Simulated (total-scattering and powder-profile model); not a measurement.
# A simulated diffractometer scan of Ba₂CoGe₂O₇

Ba₂CoGe₂O₇ (space group P4̄2₁m, No. 113), a = 8.392 Å and c = 5.561 Å. The scan is simulated, not measured: kinematic lines for neutrons of 1.909 Å (nuclear scattering alone), an instrument's peak width, crystallites of 25 nm, a background and counting noise; each point is the mean of two steps.

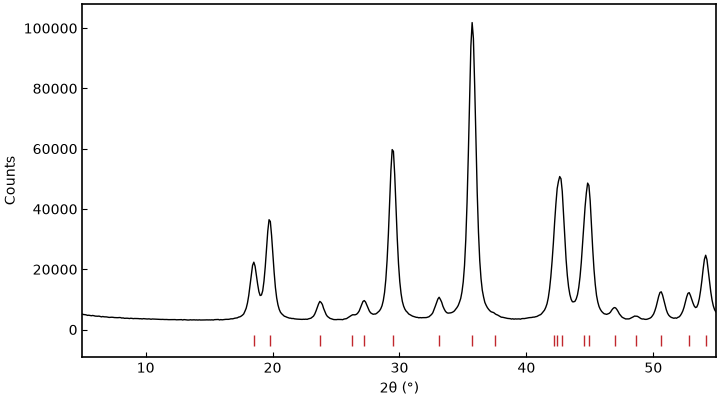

The ticks mark the lines that reach 0.4 % of the strongest. Of the 16 that reach 3 % of the strongest, 13 form maxima of their own and three merge with neighbours. The highest peak, at 35.73°, is (211) with d = 3.111 Å.
